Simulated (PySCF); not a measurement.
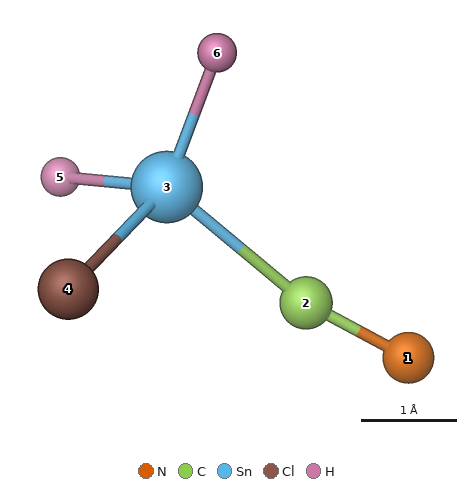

**Figure 1.** The input geometry (ball-and-stick view, seen at a tilt; atoms are numbered from 1 in the order of the input). Sticks mark near contacts.

# Run report: CH₂ClNSn, geometry relaxation (part 1 of 4)

- system: CH₂ClNSn, SMILES N#[C][SnH2][Cl]
- method: SVWN-RPA/x2c-SVPall, RKS, sfX2C (PySCF 2.14.0)

The atoms were displaced at random from an optimised geometry. Figures and captions count atoms from 1; the log counts them from 0 in places.

Input (input.py):
```python
from pyscf import gto, dft
from pyscf.geomopt.geometric_solver import kernel as optimise

mol = gto.M(
    atom=[
    ('N', (1.814017, -1.573546, 1.137564)),
    ('C', (1.034928, -0.838337, 0.482810)),
    ('Sn', (-0.358131, 0.452460, -0.177842)),
    ('Cl', (-1.938431, -0.777660, -1.160432)),
    ('H', (0.475874, 1.399509, -1.436341)),
    ('H', (-1.079804, 1.307287, 1.001866)),
],
    max_memory=1860,
    basis='x2c-svpall',
    verbose=4,
)

calc0 = dft.RKS(mol)
calc0.xc = 'lda,vwn_rpa'
calc0 = calc0.x2c()
converged, mol_eq = optimise(calc0, maxsteps=100)
print('converged:', converged)
print(mol_eq.tostring())

calc0.reset(mol_eq)
mol = mol_eq
calc0.kernel()
energy = calc0.e_tot
print('E = %.10f Eh' % energy)
```

Launch command:
```bash
OMP_NUM_THREADS=1 python input.py
```

Output:
```
PySCF version 2.14.0

[INPUT] num. atoms = 6
[INPUT] num. electrons = 82
[INPUT] charge = 0
[INPUT] spin (= nelec alpha-beta = 2S) = 0
[INPUT] symmetry False subgroup None
[INPUT] Mole.unit = angstrom
[INPUT] Symbol           X                Y                Z      unit          X                Y                Z       unit  Magmom
[INPUT]  1 N      1.814017000000  -1.573546000000   1.137564000000 AA    3.427995315305  -2.973570984405   2.149684409165 Bohr   0.0
[INPUT]  2 C      1.034928000000  -0.838337000000   0.482810000000 AA    1.955730478644  -1.584227330090   0.912378670201 Bohr   0.0
[INPUT]  3 Sn    -0.358131000000   0.452460000000  -0.177842000000 AA   -0.676769506717   0.855025482321  -0.336072673445 Bohr   0.0
[INPUT]  4 Cl    -1.938431000000  -0.777660000000  -1.160432000000 AA   -3.663103701367  -1.469564418029  -2.192898666181 Bohr   0.0
[INPUT]  5 H      0.475874000000   1.399509000000  -1.436341000000 AA    0.899271529801   2.644688718864  -2.714291111484 Bohr   0.0
[INPUT]  6 H     -1.079804000000   1.307287000000   1.001866000000 AA   -2.040533828210   2.470414396204   1.893252353514 Bohr   0.0

nuclear repulsion = 426.111950627515
number of shells = 16
number of NR pGTOs = 203
number of NR cGTOs = 92
basis = x2c-svpall
ecp = {}
Create scanner for <class 'pyscf.grad.rks.Gradients'>
Create scanner for <class 'pyscf.x2c.sfx2c1e.sfX2C1eRKS'>

#|     Arguments passed to driver run_optimizer():      |#
customengine              <pyscf.geomopt.geometric_solver.PySCFEngine object>
maxiter                   100
----------------------------------------------------------
Custom engine selected.
Bonds will be generated from interatomic distances less than 1.20 times sum of covalent radii
18 internal coordinates being used (instead of 18 Cartesians)
Internal coordinate system (atoms numbered from 1):
Distance 1-2
Distance 2-3
Distance 3-4
Distance 3-5
Distance 3-6
Angle 2-3-4
Angle 2-3-5
Angle 2-3-6
Angle 4-3-5
Angle 4-3-6
Angle 5-3-6
LinearAngleX 1-2-3
LinearAngleY 1-2-3
Translation-X 1-6
Translation-Y 1-6
Translation-Z 1-6
Rotation-A 1-6
Rotation-B 1-6
Rotation-C 1-6
<class 'geometric.internal.Distance'> : 5
<class 'geometric.internal.Angle'> : 6
<class 'geometric.internal.LinearAngle'> : 2
<class 'geometric.internal.TranslationX'> : 1
<class 'geometric.internal.TranslationY'> : 1
<class 'geometric.internal.TranslationZ'> : 1
<class 'geometric.internal.RotationA'> : 1
<class 'geometric.internal.RotationB'> : 1
<class 'geometric.internal.RotationC'> : 1
> ===== Optimization Info: ====
> Job type: Energy minimization
> Maximum number of optimization cycles: 100
> Initial / maximum trust radius (Angstrom): 0.100 / 0.300
> Convergence Criteria:
> Will converge when all 5 criteria are reached:
>  |Delta-E| < 1.00e-06
>  RMS-Grad  < 3.00e-04
>  Max-Grad  < 4.50e-04
>  RMS-Disp  < 1.20e-03
>  Max-Disp  < 1.80e-03
> === End Optimization Info ===

Geometry optimization cycle 1
Cartesian coordinates (Angstrom)
 Atom        New coordinates             dX        dY        dZ
   N   1.814017  -1.573546   1.137564    0.000000  0.000000  0.000000
   C   1.034928  -0.838337   0.482810    0.000000  0.000000  0.000000
  Sn  -0.358131   0.452460  -0.177842    0.000000  0.000000  0.000000
  Cl  -1.938431  -0.777660  -1.160432    0.000000  0.000000  0.000000
   H   0.475874   1.399509  -1.436341   -0.000000 -0.000000  0.000000
   H  -1.079804   1.307287   1.001866    0.000000  0.000000  0.000000

WARN: Mole.unit (angstrom) is changed to Bohr

New geometry
   1 N      1.814017000000  -1.573546000000   1.137564000000 AA    3.427995315305  -2.973570984405   2.149684409165 Bohr
   2 C      1.034928000000  -0.838337000000   0.482810000000 AA    1.955730478644  -1.584227330090   0.912378670201 Bohr
   3 Sn    -0.358131000000   0.452460000000  -0.177842000000 AA   -0.676769506717   0.855025482321  -0.336072673445 Bohr
   4 Cl    -1.938431000000  -0.777660000000  -1.160432000000 AA   -3.663103701367  -1.469564418029  -2.192898666181 Bohr
   5 H      0.475874000000   1.399509000000  -1.436341000000 AA    0.899271529801   2.644688718864  -2.714291111484 Bohr
   6 H     -1.079804000000   1.307287000000   1.001866000000 AA   -2.040533828210   2.470414396204   1.893252353514 Bohr

******** <class 'pyscf.scf.hf.sfX2C1eRKS_Scanner'> ********
method = sfX2C1eRKS_Scanner
initial guess = minao
damping factor = 0
level_shift factor = 0
DIIS = <class 'pyscf.scf.diis.CDIIS'>
diis_start_cycle = 1
diis_space = 8
diis_damp = 0
SCF conv_tol = 1e-09
SCF conv_tol_grad = None
SCF max_cycles = 50
direct_scf = True
direct_scf_tol = 1e-13
XC library pyscf.dft.libxc version 7.0.0
    S. Lehtola, C. Steigemann, M. J.T. Oliveira, and M. A.L. Marques.,  SoftwareX 7, 1–5 (2018)
XC functionals = lda,vwn_rpa
    P. A. M. Dirac.,  Math. Proc. Cambridge Philos. Soc. 26, 376 (1930)
    F. Bloch.,  Z. Phys. 57, 545 (1929)
    S. H. Vosko, L. Wilk, and M. Nusair.,  Can. J. Phys. 58, 1200 (1980)
radial grids:
    Treutler-Ahlrichs [JCP 102, 346 (1995); DOI:10.1063/1.469408] (M4) radial grids

becke partition: Becke, JCP 88, 2547 (1988); DOI:10.1063/1.454033
pruning grids: <function nwchem_prune>
grids dens level: 3
symmetrized grids: False
atomic radii adjust function: <function treutler_atomic_radii_adjust>
small_rho_cutoff = 0

******** <class 'pyscf.x2c.sfx2c1e.SpinFreeX2CHelper'> ********
approx = 1e
xuncontract = 1
Set gradient conv threshold to 3.16228e-05
Initial guess from minao.
tot grids = 88480
init E= -6724.9977881068
  HOMO = -0.338133259690225  LUMO = -0.143250999451156  gap/eV = 5.30302
cycle= 1 E= -6724.80406404342  delta_E= 0.194  |g|= 0.305  |ddm|= 2.94
  HOMO = -0.262308080691292  LUMO = -0.103816093871746  gap/eV = 4.31279
cycle= 2 E= -6724.65456989747  delta_E= 0.149  |g|= 0.819  |ddm|= 1.27
  HOMO = -0.288299238023878  LUMO = -0.111051107084891  gap/eV = 4.82317
cycle= 3 E= -6724.80698979059  delta_E= -0.152  |g|= 0.33  |ddm|= 0.837
  HOMO = -0.30281922675496  LUMO = -0.113601770723871  gap/eV = 5.14887
cycle= 4 E= -6724.83195610679  delta_E= -0.025  |g|= 0.0461  |ddm|= 0.29
  HOMO = -0.302607753873291  LUMO = -0.117297122144322  gap/eV = 5.04256
cycle= 5 E= -6724.83250397131  delta_E= -0.000548  |g|= 0.0132  |ddm|= 0.0674
  HOMO = -0.302969495703051  LUMO = -0.115908618790684  gap/eV = 5.09019
cycle= 6 E= -6724.83255938459  delta_E= -5.54e-05  |g|= 0.00251  |ddm|= 0.0194
  HOMO = -0.302836799171653  LUMO = -0.116059724759303  gap/eV = 5.08246
cycle= 7 E= -6724.83256168099  delta_E= -2.3e-06  |g|= 0.00056  |ddm|= 0.00417
  HOMO = -0.302864155214098  LUMO = -0.116017734767702  gap/eV = 5.08435
cycle= 8 E= -6724.83256177795  delta_E= -9.7e-08  |g|= 7.69e-05  |ddm|= 0.000758
  HOMO = -0.302860663317385  LUMO = -0.116013666472555  gap/eV = 5.08437
cycle= 9 E= -6724.83256178035  delta_E= -2.39e-09  |g|= 2.37e-05  |ddm|= 0.000184
  HOMO = -0.302862367467474  LUMO = -0.116015710859762  gap/eV = 5.08436
cycle= 10 E= -6724.83256178053  delta_E= -1.81e-10  |g|= 6.03e-06  |ddm|= 5.01e-05
  HOMO = -0.302861710705222  LUMO = -0.116015640969134  gap/eV = 5.08434
Extra cycle  E= -6724.83256178042  delta_E= 1.05e-10  |g|= 2.21e-05  |ddm|= 2.09e-05
converged SCF energy = -6724.83256178042

******** <class 'pyscf.grad.rhf.Gradients_Scanner'> for <class 'pyscf.scf.hf.sfX2C1eRKS_Scanner'> ********
unit = Eh/Bohr
grid_response = False
--------------- sfX2C1eRKS_Scanner gradients ---------------
         x                y                z
0 N     0.0939463575    -0.0894137468     0.0834309752
1 C    -0.1123631264     0.1083243028    -0.0984475851
2 Sn    -0.0234401715    -0.0352269147     0.0316596043
3 Cl     0.0240196076     0.0192489663     0.0151408971
4 H     0.0096368982     0.0083848643    -0.0128633772
5 H     0.0082157687    -0.0113251944    -0.0188985297
----------------------------------------------
cycle 1: E = -6724.83256178  dE = -6724.83  norm(grad) = 0.250368
Step    0 : Gradient = 1.022e-01/1.845e-01 (rms/max) Energy = -6724.8325617804
Hessian Eigenvalues: 5.00000e-02 5.00000e-02 5.00000e-02 ... 2.50000e-01 2.50000e-01 8.12467e-01

Geometry optimization cycle 2
Cartesian coordinates (Angstrom)
 Atom        New coordinates             dX        dY        dZ
   N   1.813458  -1.564934   1.130218   -0.000559  0.008612 -0.007346
   C   1.098929  -0.883083   0.531309    0.064001 -0.044746  0.048499
  Sn  -0.336633   0.478314  -0.225918    0.021498  0.025854 -0.048076
  Cl  -1.994900  -0.814726  -1.239544   -0.056469 -0.037066 -0.079112
   H   0.438119   1.380223  -1.402604   -0.037755 -0.019286  0.033737
   H  -1.071495   1.374410   1.052768    0.008309  0.067123  0.050902
New geometry
   1 N      1.813458430735  -1.564933886142   1.130218001473 AA    3.426939772373  -2.957296447859   2.135802483836 Bohr
   2 C      1.098929006599  -0.883083418317   0.531309035368 AA    2.076674852812  -1.668785805764   1.004028564352 Bohr
   3 Sn    -0.336632589337   0.478313946529  -0.225917974357 AA   -0.636143398451   0.903882360500  -0.426923098151 Bohr
   4 Cl    -1.994900146358  -0.814725737135  -1.239544366114 AA   -3.769814922472  -1.539608509820  -2.342399371202 Bohr
   5 H      0.438119428139   1.380222748328  -1.402604075370 AA    0.827925729034   2.608242985234  -2.650537563647 Bohr
   6 H     -1.071494873225   1.374409727105   1.052768322673 AA   -2.024831854271   2.597257967166   1.989443802469 Bohr

******** <class 'pyscf.scf.hf.sfX2C1eRKS_Scanner'> ********
method = sfX2C1eRKS_Scanner
initial guess = minao
damping factor = 0
level_shift factor = 0
DIIS = <class 'pyscf.scf.diis.CDIIS'>
diis_start_cycle = 1
diis_space = 8
diis_damp = 0
SCF conv_tol = 1e-09
SCF conv_tol_grad = None
SCF max_cycles = 50
direct_scf = True
direct_scf_tol = 1e-13
XC library pyscf.dft.libxc version 7.0.0
    S. Lehtola, C. Steigemann, M. J.T. Oliveira, and M. A.L. Marques.,  SoftwareX 7, 1–5 (2018)
XC functionals = lda,vwn_rpa
    P. A. M. Dirac.,  Math. Proc. Cambridge Philos. Soc. 26, 376 (1930)
    F. Bloch.,  Z. Phys. 57, 545 (1929)
    S. H. Vosko, L. Wilk, and M. Nusair.,  Can. J. Phys. 58, 1200 (1980)
radial grids:
    Treutler-Ahlrichs [JCP 102, 346 (1995); DOI:10.1063/1.469408] (M4) radial grids

becke partition: Becke, JCP 88, 2547 (1988); DOI:10.1063/1.454033
pruning grids: <function nwchem_prune>
grids dens level: 3
symmetrized grids: False
atomic radii adjust function: <function treutler_atomic_radii_adjust>
small_rho_cutoff = 0

******** <class 'pyscf.x2c.sfx2c1e.SpinFreeX2CHelper'> ********
approx = 1e
xuncontract = 1
Set gradient conv threshold to 3.16228e-05
tot grids = 88480
init E= -6724.88658767291
  HOMO = -0.276376415619573  LUMO = -0.0975924581920151  gap/eV = 4.86496
cycle= 1 E= -6724.8449946269  delta_E= 0.0416  |g|= 0.166  |ddm|= 0.444
  HOMO = -0.280338173993547  LUMO = -0.11889835515376  gap/eV = 4.39300
cycle= 2 E= -6724.81577365709  delta_E= 0.0292  |g|= 0.39  |ddm|= 0.559
  HOMO = -0.298072161571019  LUMO = -0.115467856869772  gap/eV = 4.96892
cycle= 3 E= -6724.85052098927  delta_E= -0.0347  |g|= 0.127  |ddm|= 0.325
  HOMO = -0.303074459163601  LUMO = -0.114647504920225  gap/eV = 5.12736
cycle= 4 E= -6724.85445984862  delta_E= -0.00394  |g|= 0.0222  |ddm|= 0.124
  HOMO = -0.301659648437028  LUMO = -0.114714024517093  gap/eV = 5.08705
cycle= 5 E= -6724.85457321416  delta_E= -0.000113  |g|= 0.0066  |ddm|= 0.0292
  HOMO = -0.302419918566139  LUMO = -0.11470573847901  gap/eV = 5.10796
cycle= 6 E= -6724.85458756467  delta_E= -1.44e-05  |g|= 0.00112  |ddm|= 0.012
  HOMO = -0.302377929027679  LUMO = -0.11469025641486  gap/eV = 5.10724
cycle= 7 E= -6724.85458795803  delta_E= -3.93e-07  |g|= 0.000333  |ddm|= 0.00208
  HOMO = -0.302377478925514  LUMO = -0.114692857326929  gap/eV = 5.10716
cycle= 8 E= -6724.85458800245  delta_E= -4.44e-08  |g|= 5.88e-05  |ddm|= 0.000555
  HOMO = -0.30237118904317  LUMO = -0.114689621794652  gap/eV = 5.10708
cycle= 9 E= -6724.85458800356  delta_E= -1.11e-09  |g|= 6.84e-06  |ddm|= 7.88e-05
  HOMO = -0.30237081024868  LUMO = -0.114689930614156  gap/eV = 5.10706
cycle= 10 E= -6724.85458800357  delta_E= -5.46e-12  |g|= 2.21e-06  |ddm|= 1.05e-05
  HOMO = -0.302371300575623  LUMO = -0.114690159590489  gap/eV = 5.10706
Extra cycle  E= -6724.85458800357  delta_E= 2.73e-12  |g|= 6.24e-06  |ddm|= 6.48e-06
converged SCF energy = -6724.85458800357

******** <class 'pyscf.grad.rhf.Gradients_Scanner'> for <class 'pyscf.scf.hf.sfX2C1eRKS_Scanner'> ********
unit = Eh/Bohr
grid_response = False
--------------- sfX2C1eRKS_Scanner gradients ---------------
         x                y                z
0 N    -0.0184505957     0.0169932938    -0.0111653841
1 C     0.0256747796    -0.0219938230     0.0103364014
2 Sn     0.0032919935     0.0060301711    -0.0069996661
3 Cl    -0.0035768137    -0.0021714269    -0.0021650645
4 H    -0.0031215249    -0.0042621546     0.0063350985
5 H    -0.0037508019     0.0053954730     0.0036630671
----------------------------------------------
cycle 2: E = -6724.854588  dE = -0.0220262  norm(grad) = 0.0473989
Step    1 : Displace = 7.408e-02/1.031e-01 (rms/max) Trust = 1.000e-01 (=) Grad = 1.935e-02/3.535e-02 (rms/max) E (change) = -6724.8545880036 (-2.203e-02) Quality = 0.861
Hessian Eigenvalues: 4.99986e-02 5.00000e-02 5.00000e-02 ... 2.48334e-01 2.50000e-01 8.89891e-01

Geometry optimization cycle 3
Cartesian coordinates (Angstrom)
 Atom        New coordinates             dX        dY        dZ
   N   1.797424  -1.566937   1.135425   -0.016034 -0.002003  0.005207
   C   1.070554  -0.869298   0.544306   -0.028375  0.013785  0.012997
  Sn  -0.335348   0.480878  -0.228407    0.001284  0.002564 -0.002489
  Cl  -1.983695  -0.819105  -1.226239    0.011205 -0.004379  0.013305
   H   0.445929   1.409302  -1.436699    0.007809  0.029079 -0.034095
   H  -1.050964   1.335821   1.057581    0.020531 -0.038589  0.004813
New geometry
   1 N      1.797424417461  -1.566936636878   1.135424845173 AA    3.396639878608  -2.961081098246   2.145641992403 Bohr
   2 C      1.070553672625  -0.869298207790   0.544306259036 AA    2.023053242908  -1.642735533299   1.028589757464 Bohr
   3 Sn    -0.335348489946   0.480878331595  -0.228406917667 AA   -0.633716802284   0.908728345951  -0.431626519346 Bohr
   4 Cl    -1.983694723794  -0.819104744668  -1.226239378395 AA   -3.748639742715  -1.547883634755  -2.317256588323 Bohr
   5 H      0.445928676103   1.409302158841  -1.436698737805 AA    0.842683068924   2.663195106967  -2.714967137960 Bohr
   6 H     -1.050963563298   1.335821132891   1.057581242613 AA   -1.986033301531   2.524336092570   1.998538903015 Bohr

******** <class 'pyscf.scf.hf.sfX2C1eRKS_Scanner'> ********
method = sfX2C1eRKS_Scanner
initial guess = minao
damping factor = 0
level_shift factor = 0
DIIS = <class 'pyscf.scf.diis.CDIIS'>
diis_start_cycle = 1
diis_space = 8
diis_damp = 0
SCF conv_tol = 1e-09
SCF conv_tol_grad = None
SCF max_cycles = 50
direct_scf = True
direct_scf_tol = 1e-13
XC library pyscf.dft.libxc version 7.0.0
    S. Lehtola, C. Steigemann, M. J.T. Oliveira, and M. A.L. Marques.,  SoftwareX 7, 1–5 (2018)
XC functionals = lda,vwn_rpa
    P. A. M. Dirac.,  Math. Proc. Cambridge Philos. Soc. 26, 376 (1930)
    F. Bloch.,  Z. Phys. 57, 545 (1929)
    S. H. Vosko, L. Wilk, and M. Nusair.,  Can. J. Phys. 58, 1200 (1980)
radial grids:
    Treutler-Ahlrichs [JCP 102, 346 (1995); DOI:10.1063/1.469408] (M4) radial grids

becke partition: Becke, JCP 88, 2547 (1988); DOI:10.1063/1.454033
pruning grids: <function nwchem_prune>
grids dens level: 3
symmetrized grids: False
atomic radii adjust function: <function treutler_atomic_radii_adjust>
small_rho_cutoff = 0

******** <class 'pyscf.x2c.sfx2c1e.SpinFreeX2CHelper'> ********
approx = 1e
xuncontract = 1
Set gradient conv threshold to 3.16228e-05
tot grids = 88480
init E= -6724.85291276361
  HOMO = -0.304348914358422  LUMO = -0.117616567773656  gap/eV = 5.08125
cycle= 1 E= -6724.85569567137  delta_E= -0.00278  |g|= 0.0238  |ddm|= 0.0822
  HOMO = -0.304859237905125  LUMO = -0.11385313643461  gap/eV = 5.19754
cycle= 2 E= -6724.85491745181  delta_E= 0.000778  |g|= 0.0622  |ddm|= 0.0803
  HOMO = -0.303066781924401  LUMO = -0.113610946986907  gap/eV = 5.15536
cycle= 3 E= -6724.85580480164  delta_E= -0.000887  |g|= 0.0181  |ddm|= 0.0499
  HOMO = -0.302388498165806  LUMO = -0.113805869473614  gap/eV = 5.13159
cycle= 4 E= -6724.8558897389  delta_E= -8.49e-05  |g|= 0.00242  |ddm|= 0.0186
  HOMO = -0.30266033281039  LUMO = -0.113840651074394  gap/eV = 5.13805
cycle= 5 E= -6724.85589120993  delta_E= -1.47e-06  |g|= 0.000695  |ddm|= 0.00389
  HOMO = -0.302582644212275  LUMO = -0.113843495523332  gap/eV = 5.13585
cycle= 6 E= -6724.8558913787  delta_E= -1.69e-07  |g|= 0.000133  |ddm|= 0.00129
  HOMO = -0.302584255635023  LUMO = -0.113843020831054  gap/eV = 5.13591
cycle= 7 E= -6724.85589138434  delta_E= -5.63e-09  |g|= 3.86e-05  |ddm|= 0.000253
  HOMO = -0.302583967767726  LUMO = -0.11384308498391  gap/eV = 5.13590
cycle= 8 E= -6724.85589138492  delta_E= -5.82e-10  |g|= 5.7e-06  |ddm|= 6.75e-05
  HOMO = -0.302585401476823  LUMO = -0.113843666296916  gap/eV = 5.13592
Extra cycle  E= -6724.85589138488  delta_E= 3.64e-11  |g|= 1.4e-05  |ddm|= 2e-05
converged SCF energy = -6724.85589138488

******** <class 'pyscf.grad.rhf.Gradients_Scanner'> for <class 'pyscf.scf.hf.sfX2C1eRKS_Scanner'> ********
unit = Eh/Bohr
grid_response = False
--------------- sfX2C1eRKS_Scanner gradients ---------------
         x                y                z
0 N     0.0013169667    -0.0016454694     0.0043918771
1 C     0.0007634972     0.0005822207    -0.0060983802
2 Sn    -0.0018180140    -0.0013266614     0.0042751485
3 Cl    -0.0013173228    -0.0006548648    -0.0004950876
4 H     0.0019091287     0.0019601326    -0.0019798739
5 H    -0.0007926825     0.0011010700    -0.0000958038
----------------------------------------------
cycle 3: E = -6724.85589138  dE = -0.00130338  norm(grad) = 0.0100424
Step    2 : Displace = 3.102e-02/4.564e-02 (rms/max) Trust = 1.414e-01 (+) Grad = 4.100e-03/6.174e-03 (rms/max) E (change) = -6724.8558913849 (-1.303e-03) Quality = 1.022
Hessian Eigenvalues: 4.99730e-02 5.00000e-02 5.00000e-02 ... 2.39998e-01 2.50007e-01 1.00218e+00
```

Timing: the PySCF run behind this (6 atoms in its input) took 8.7 min (wall time) on one thread of Intel Xeon at 2.5 GHz (Skylake/Cascade Lake). The host was shared with other jobs.
